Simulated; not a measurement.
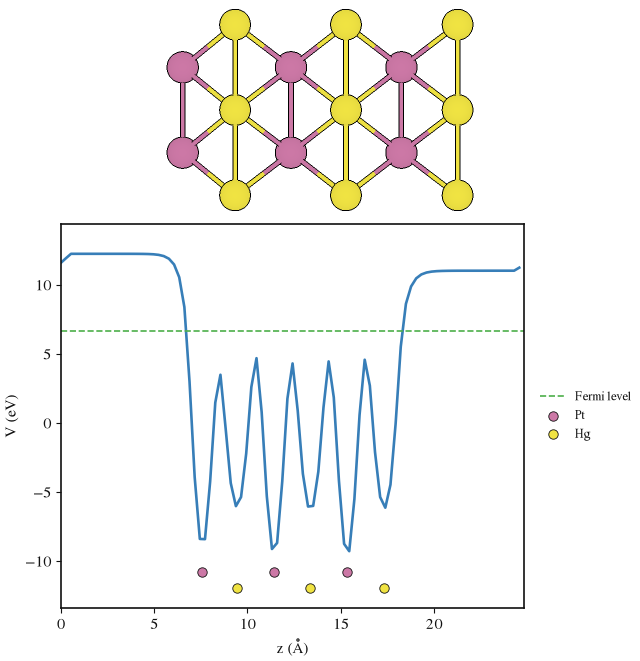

Plane-averaged electrostatic potential energy of an electron across the slab; circles at the bottom mark the heights of the atoms. The structure is drawn too.

Input of the run:

```
crystal:
  lattice:
    - [3.0304476391, 0.0, 0.0]
    - [0.0, 3.0304476391, 0.0]
    - [0.0, 0.0, 24.8335096626]
  atoms:
    - { symbol: Pt, position: [0.5, 0.5, 0.305182066] }
    - { symbol: Hg, position: [0.0, 0.0, 0.3800492061] }
    - { symbol: Pt, position: [0.5, 0.5, 0.4599835693] }
    - { symbol: Hg, position: [0.0, 0.0, 0.5386551102] }
    - { symbol: Pt, position: [0.5, 0.5, 0.6179023292] }
    - { symbol: Hg, position: [0.0, 0.0, 0.6982277193] }
basis:
  ecutwfc: 420
kpoints:
  mp_grid: { grid: [11, 11, 1] }
  band_path:
    path: [[0.5, 0, 0], [0, 0, 0], [0.5, 0.5, 0], [0.5, 0, 0]]
    npoints: 12
hamiltonian:
  xc: pbe
scf:
  occupations: { method: gaussian, width: 0.1 }
  n_extra_bands: 18
output:
  forces: true
  eigenvalues: true
  populations: true
  fatbands: true
efield:
  axis: 3
  dipole_correction: true
  ramp_width: 0.04
```

Run as:
```bash
dft run input.yaml --threads 2 --pin off --max-ram 5632MiB --backend cpu --events-out ev --progress --plain --runs-dir out
```

> Read off the work function of each face.

The work function is 4.38 eV at the right face and 5.60 eV at the left.

> How thick are slab and vacuum?

The outermost atoms are 9.8 Å apart, which leaves 15.1 Å of vacuum in a cell 24.8 Å high.

> Do the two faces differ, and what does that say about the slab's dipole?

The vacuum level is 1.22 eV higher at the left than at the right, so the slab carries a dipole along its normal; the ramp in the vacuum, at or near the edge of the plot, is the dipole correction that keeps each side flat.

Spin-orbit coupling is left out, which matters for Hg and Pt.

Time and hardware: the PBE single point behind this (6 atoms in its input) took 66 s (wall time) on 2 threads of Arm Neoverse V1, with a peak memory of 0.8 GiB. The host was shared, and the program was a development build.
